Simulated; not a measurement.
# SiC (P6_3mc): C_i (6-fold void), q = −1, part 2 of 2

Wanted: the geometry of C_i (6-fold void) at charge −1 in SiC (P6_3mc), and the states that it brings. We take a cell of 108 host atoms with 1 C put in.

Plane-wave PAW DFT, r2SCAN; relaxation and single points of a defect supercell at fixed charge in a uniform background.

So far. Step 2 (Geometry, r2SCAN): Among the atoms that came to bonding distance: C11–C109 1.43 Å (from 2.38).

### Step 3. Single point

Level of this step: plane-wave PAW DFT, r2SCAN; single point of a charged defect supercell on the structure relaxed with r2SCAN; PAW set soft_1.

The relaxed structure is kept and the sampling changed to a 2×2×2 shifted mesh. This run also reports how far each state near the gap is spread, and the spin density at the nuclei.

The sampling is now a 2×2×2 shifted mesh.

Contents of qm1_M1.point/input.yaml:

```yaml
crystal:
  checkpoint: "../qm1_M1.relax.run"
  host: checkpoint
total_charge: -1
basis:
  ecutwfc: 500
  xc_grid: 2
hamiltonian:
  xc: r2scan
  pseudopotentials: { kind: paw, paw: { folder: soft_1 } }
kpoints:
  mp_grid: { grid: [2, 2, 2], shift: [0.5, 0.5, 0.5] }
magnetization:
  spin_polarized: true
  initial_magnetization: 1
  spin_locking: { lock_magnetization: hard }
scf:
  occupations: { method: fermi_dirac, width: 0.01 }
  max_iter: 80
output:
  forces: true
  eigenvalues: true
  charged_corrections:
    epsilon: [7.09, 7.09, 7.35]
    static_epsilon: [10.43, 10.43, 10.95]
    defect_position: [0.111111, 0.222222, 0.437048]
  eigenstates: { localisation: true }
  populations: true
  efg: {}
checkpoint:
  read: "../qm1_M1.relax.run"
  write: "../qm1_M1.point.run"
  compress: false
  write_wavefunctions: false
  write_every: 100000
```

Command:

```
dft run input.yaml --threads 4 --pin off --max-ram 15073MiB --backend cpu --events-out ev --progress --plain --runs-dir out
```

Numbers of over 12 decimals in the logs are rounded to 6 here.

The log of the run:

```text
[...]
crystal.checkpoint: the structure is that of <dir>, a `relax` run, at its step 21: its result, under r2scan at a charge of -1 e; 109 atoms read, 0 with a starting moment; crystal.structure_sha256 for this input is
[...]
Crystal: 109 atoms, lattice volume = 1116.095 Å³
Basis set: ecut = 500 eV, 28399 PW (Γ), exchange–correlation on 144×144×240 points (8 copies of the dense FFT grid, shifted against one another)
Bands: 328, of which v1, the nominal top of the filled ones, is band 219 counted from 1 (218 counted from 0)
Symmetry: 1 space group operations
[...]
k-points: 4 of 8 (time reversal used)
[...]
Stability of the state it starts from, as read at its close in the collinear treatment: not read, because the mixer in use, unlike msr1, does not test its closes by its own steps (another_mixer); its run was given moments
Starting moments: Σ|m| = 1 μB on 109 of 109 sites; this step starts from the density that it was given
[...]
SCF iter  10: F=-48365.194741 eV  HF=-48365.194741 eV  |F-HF|=4.55e-9  |Δ(HF+E_count)|=   2.74e-8  Δρ=7.99e-7 (↑7.99e-7 ↓7.89e-7)  dr2=2.24e-8  dr2_τ=9.61e-11  dr2_m=1.82e-10  M=1.000 μB ∫|m|=1.154 μB  ethr=1.58e-11  ⟨swp⟩=4.0  Hψ=6978  notcnv=0
SCF 1 converged in 10 iterations: F = -48365.194741 eV  dr2 = 2.24e-8
[...]
this state was not tested for a lower state beside it, because the mixer in use, unlike msr1, does not test its closes by its own steps (another_mixer; see scf.mixing.algorithm and scf.lower_state_search)
SCF converged after 10 iterations
Magnetization: 1.0000 μB (219.0000 up, 218.0000 down)
Absolute magnetization: 1.1568 μB (∫|ρ↑−ρ↓|, with the PAW one-centre terms)
[...]
Per-site moments (μB) at R_I (Å): [(0.000379268, 0.776395), (0.0059033, 0.783118), (0.013814, 0.731773), [... 106 left out ...]
Free energy (F): -48365.194741 eV
[...]
Internal energy: -48365.194741 eV  (E = F + TS)
E sigma→0 (E₀):  -48365.194741 eV
Fermi energy:    11.572493 (↑ 11.603674, ↓ 11.572493) eV
[...]
--- Forces (eV/Å), atoms counted from 1 ---
  atom   1  Si     0.03774343    -0.01362780     0.03657600
  atom   2  Si    -0.02855742    -0.00023125     0.04010525
  [... 2 atoms left out ...]
  atom   5  Si    -0.19818356    -0.23451491    -0.07150333
  [... 2 atoms left out ...]
  atom   8  C      0.11884086     0.04441842     0.01983151
  [... 5 atoms left out ...]
  atom  14  Si    -0.09263281     0.04422912     0.05144481
  [... 2 atoms left out ...]
  atom  17  Si     0.03007125    -0.06122045     0.03723468
  [... 2 atoms left out ...]
  atom  20  C      0.09141097    -0.05966198    -0.05139630
  [... 2 atoms left out ...]
  atom  23  C     -0.03301357    -0.01899704    -0.06845352
  [... 29 atoms left out ...]
  atom  53  Si     0.04448008     0.17727673    -0.00354813
  [... 2 atoms left out ...]
  atom  56  C      0.05423578    -0.18390504     0.14901921
  [... 52 atoms left out ...]
  atom 109  C      0.29722547    -0.15925198     0.28636662
  max |Σ_I F_I| component: 3.14e-3 eV/Å
--- PAW observables at the nuclei: V_zz in 10²¹ V/m², potentials from the cell's mean, atoms counted from 1 ---
  [... 2 lines on atoms farther from the defect left out ...]
  atom   2  Si V_zz =    +2.379194   η = 0.4577   by run symmetry: allowed
            electrostatic potential = -1361.384495 V   contact ρ = 12850.862043 e/Å³   contact ρ_s (e/Å³): all electrons -0.110754, valence -0.106573
  [... 4 lines on atoms farther from the defect left out ...]
  atom   5  Si V_zz =    -4.021641   η = 0.0859   by run symmetry: allowed
[...]
atom   8  C  V_zz =    +1.094952   η = 0.7166   by run symmetry: allowed
[...]
atom  14  Si V_zz =    -1.010202   η = 0.4282   by run symmetry: allowed
[...]
atom  17  Si V_zz =    +0.717027   η = 0.6497   by run symmetry: allowed
[...]
atom  20  C  V_zz =    +0.208203   η = 0.2530   by run symmetry: allowed
[...]
atom  23  C  V_zz =    -0.281105   η = 0.1796   by run symmetry: allowed
[...]
atom  53  Si V_zz =    -2.793072   η = 0.3408   by run symmetry: allowed
[...]
atom  56  C  V_zz =    -0.566922   η = 0.8437   by run symmetry: allowed
[...]
atom 109  C  V_zz =    +3.762240   η = 0.6558   by run symmetry: allowed
[...]
F Makov-Payne    = n/a  (the rows are of the electrons' constant alone; dft place-levels tells what screens the charge)
[...]
--- Band table (eV; the first three rows and the last of 8) ---
[...]
[... further k-points left out ...]
--- Löwdin populations: 109 sites ---
  site symbol       q [e]    m [muB]
     0     Si      2.9410     0.0011
     1     Si      2.9524     0.0208
  [... 2 atoms left out ...]
     4     Si      2.9437    -0.0188
  [... 2 atoms left out ...]
     7      C      4.9720     0.0364
  [... 5 atoms left out ...]
    13     Si      2.9369     0.0014
  [... 2 atoms left out ...]
    16     Si      2.9407     0.0004
  [... 2 atoms left out ...]
    19      C      4.9836     0.0030
  [... 2 atoms left out ...]
    22      C      4.9734     0.0086
  [... 29 atoms left out ...]
    52     Si      2.8574    -0.0084
  [... 2 atoms left out ...]
    55      C      4.9888     0.0142
  [... 52 atoms left out ...]
   108      C      4.6156     0.6015
  spilling = 0.010521 (of n_electrons = 437.000000)
```

The job ended after 8 min (4 threads of Arm Neoverse V2, shared host; peak memory 9.2 GiB).

Reading the cycles: dr2 is the Hartree energy of the density residual (eV), the measure of convergence; HF is the Harris–Foulkes estimate of the energy, which meets the free energy F at convergence.

Under r2SCAN at a 2×2×2 shifted mesh the largest force component on this structure is 0.36 eV/Å, so it isn't at rest in these settings.

From eigenstates.tsv, first k-point; energies on the run's zero. The participation number counts the atoms that a state is spread over, of 109; bands count from 0.

| spin | band | energy (eV) | occupation | participation | largest share on | share |
| --- | --- | --- | --- | --- | --- | --- |
| down | 212 | 8.893 | 1.00 | 72.1 | C68 | 0.04 |
| down | 213 | 8.974 | 1.00 | 66.3 | C10 | 0.05 |
| down | 214 | 9.025 | 1.00 | 73.9 | C92 | 0.03 |
| down | 215 | 9.194 | 1.00 | 78.6 | C83 | 0.02 |
| down | 216 | 9.390 | 1.00 | 16.3 | C109 | 0.16 |
| down | 217 | 11.191 | 1.00 | 8.2 | C11 | 0.24 |
| down | 218 | 12.041 | 0.00 | 16.0 | C109 | 0.23 |
| down | 219 | 12.313 | 0.00 | 82.3 | Si76 | 0.02 |
| down | 220 | 12.475 | 0.00 | 77.2 | C109 | 0.06 |
| down | 221 | 12.623 | 0.00 | 81.5 | Si75 | 0.02 |
| down | 222 | 12.685 | 0.00 | 87.6 | C109 | 0.04 |
| up | 213 | 8.964 | 1.00 | 66.9 | C10 | 0.05 |
| up | 214 | 9.013 | 1.00 | 74.2 | C92 | 0.03 |
| up | 215 | 9.172 | 1.00 | 76.9 | C83 | 0.03 |
| up | 216 | 9.285 | 1.00 | 22.3 | C109 | 0.13 |
| up | 217 | 10.843 | 1.00 | 6.7 | C109 | 0.35 |
| up | 218 | 11.084 | 1.00 | 8.1 | C11 | 0.24 |
| up | 219 | 12.299 | 0.00 | 81.7 | Si76 | 0.02 |
| up | 220 | 12.393 | 0.00 | 85.0 | Si64 | 0.02 |
| up | 221 | 12.609 | 0.00 | 83.6 | Si5 | 0.02 |
| up | 222 | 12.636 | 0.00 | 86.6 | Si63 | 0.02 |
| up | 223 | 12.938 | 0.00 | 100.8 | Si85 | 0.02 |

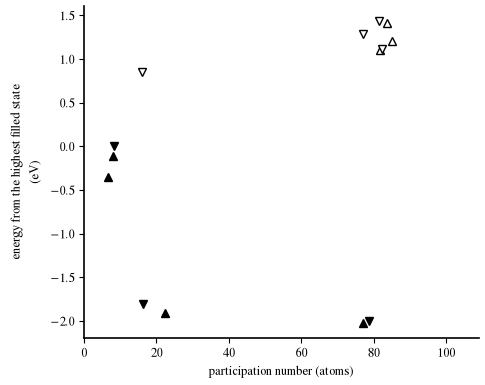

States next to the filling edge at the first k-point: energy against spread. Filled marks are occupied, open marks empty; triangles up and down are the spins.

Under r2SCAN at the first k-point of a 2×2×2 shifted mesh, the highest filled state is spin down, spread over 8 of 109 atoms, and the lowest empty one, 0.85 eV above it, is spin down, spread over 16 of 109 atoms.

Löwdin populations of the atoms near the centre, and their excess over far atoms of the same element, which can also hold differences between inequivalent host sites (the log counts sites from 0):

| atom | distance from the centre (Å) | electrons | excess |
| --- | --- | --- | --- |
| C109 | 1.48 | 4.616 | -0.367 |
| Si17 | 1.99 | 2.941 | -0.006 |
| Si53 | 2.01 | 2.857 | -0.089 |
| C20 | 2.03 | 4.984 | 0.001 |
| C56 | 2.10 | 4.989 | 0.006 |
| Si5 | 2.10 | 2.944 | -0.003 |
| C8 | 2.17 | 4.972 | -0.010 |
| Si2 | 2.23 | 2.952 | 0.006 |

The largest moments in the atoms' spheres: C109 0.21, C83 0.04, C8 0.02, C11 0.02, C47 0.02, C44 0.01 μB.

Contact couplings A = (2/3) μ0 ge μB gN μN ρs / (2S h), for each element's most abundant magnetic isotope:

| atom | isotope | distance from the centre (Å) | contact spin density (e/Å³) | A (MHz) |
| --- | --- | --- | --- | --- |
| Si41 | 29Si | 3.75 | 0.722 | -95.1 |
| Si3 | 29Si | 4.02 | 0.657 | -86.5 |
| C109 | 13C | 1.48 | 0.502 | 83.6 |
| C83 | 13C | 2.45 | 0.251 | 41.8 |
| C8 | 13C | 2.17 | 0.163 | 27.2 |
| C47 | 13C | 4.91 | 0.144 | 23.9 |
| C44 | 13C | 3.62 | 0.143 | 23.8 |
| Si5 | 29Si | 2.10 | -0.147 | 19.4 |
| C10 | 13C | 3.85 | 0.0988 | 16.5 |
| Si2 | 29Si | 2.23 | -0.111 | 14.6 |

From the caveats of place-levels on the r2SCAN run of this state at a 2×2×2 shifted mesh, each cut to its opening words:

- charge −1 (1 μB): the far atoms show a dipole or second moment of the defect's charge, for which the correction takes or leaves out 0.055 eV: further moments aren't read, and [...]
- charge −1 (1 μB): its sublattices stand up to 0.0271 Å off the host's, which by the two runs' forces adds about +0.01 eV to its energy against the host's, and moves the band [...]
- charge −1 (1 μB): flagged: stability check not made

### Step 4. Summary of results

| Item | Value |
| --- | --- |
| charge | −1 |
| total moment | 1.00 μB, locked in the input |
| energy gained in the first finished relaxation of this state as set up | 7.40 eV, from the start as set up |
| largest displacement from the places given at the start | 1.48 Å |
| neighbours of C109 | C 1.43, Si 1.69, Si 1.81, Si 2.38, Si 2.45, C 2.49 Å |
| highest filled state at the first k-point | spin down, spread over 8 of 109 atoms |
| lowest empty state at the first k-point | 0.85 eV above it, spin down, spread over 16 of 109 atoms |

In words: At charge −1 the cell relaxes by 7.40 eV from its start (a figure that depends in part on that start) in its first finished relaxation; after the last one (r2SCAN) atoms stand up to 1.48 Å from the places given at the start; at the first k-point the highest filled state is spread over 8 of 109 atoms and the lowest empty one lies 0.85 eV above it. place-levels (r2SCAN) holds charge −1 at 1 μB, and puts (0/−1) at 2.36 eV and (−1/−2) at 2.59 eV (with band filling) (no change of the lowest state) above the valence top, with a gap of 2.37 eV. The energy fell by 7.403 eV from the randomly displaced start; against the sites as typed, C109 ends farthest off, by 1.48 Å, once the mean shift is taken out. C109 ends 1.48 Å from where it was put, so the defect's name tells the start alone. Against a neutral run at the same places, place-levels reads the difference in charge as narrow (1.37 Å where it is widest against the cell, wide from 1.39 Å); the carrier so read can be that of either run. What this leaves open: r2SCAN makes the gap too small and tends to spread out bound carriers; force components of up to 0.36 eV/Å remain in a run at the final settings.

[Logs are printed without paths, hosts, clocks, repeated set-up lines and the standing remarks that a program may print on its own settings, such as how far it seeks lower states.]

[Hosts, paths, dates, database ids (printed as entryN), source tags and the programs' standing remarks are cut or masked in the printed files.]

[A defect's name tells the site on which it was built; relaxed atoms can leave that site.]

[For some hosts the program warned that the k-mesh of the response run may be too coarse for force constants and the static dielectric constant; such warnings are not shown here.]
